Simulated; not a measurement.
# Energy cuts through the bands of bilayer Lu₂CCl₂

Two sheets of Lu₂CCl₂, cut from the crystal (space group R3̄m), with relaxed atoms (a = 3.587 Å in the plane). On the left, the states along lines of the zone; on the right, cuts at fixed wave vector, each scaled to its own maximum. Calculated with the PBEsol functional (a plane-wave cutoff of 420 eV and 12 × 12 × 1 k-points). Zero is the highest filled state on the path.

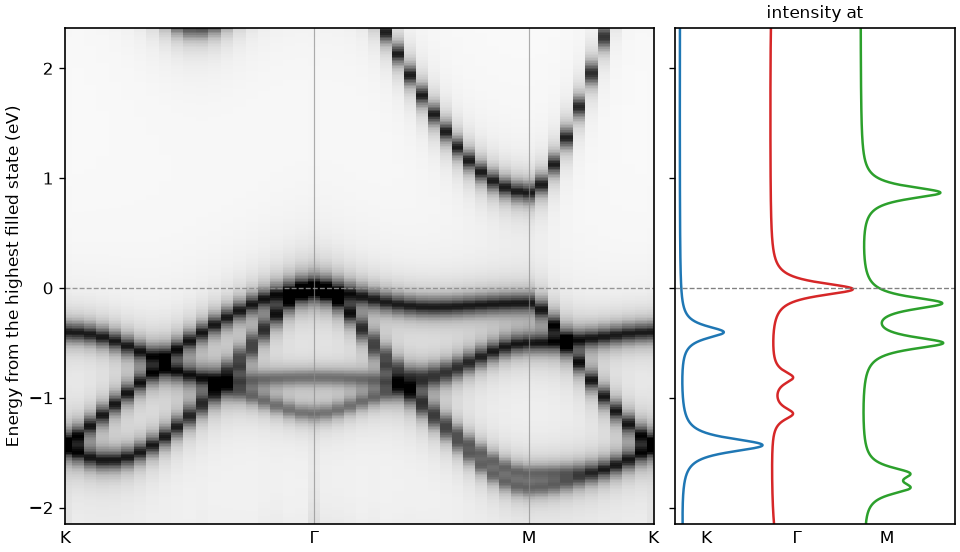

**At which energies does the curve at K peak, counting down from zero?** At −0.40 and −1.43 eV.

**Is this a metal or does it have a gap?** The highest filled state on the path lies at Γ, the lowest empty one at M: an indirect gap of 0.87 eV, with 1.00 eV for the smallest vertical step, at M.

For this picture levels are drawn 140 meV wide (full width at half height), and joined by number between the computed points, so a crossing can look like a narrow gap; dark means much weight. The map holds no matrix elements and no lifetime beyond the drawn width, so a measured spectrum would differ in brightness. Photoemission itself sees only the part below zero. Whether Lu₂CCl₂ takes this crystal structure at room conditions isn't tested here. Gaps from this functional are too small as a rule. Spin–orbit coupling is left out; a second run with it takes the gap on the mesh from 0.87 to 0.85 eV.

Measured cost: 38 s on 4 threads of Arm Neoverse V1, shared host (SCF, states at listed k-points and DOS, PBEsol, Lu2CCl2, 10 atoms, k-mesh 12×12×1, cutoff 420 eV).
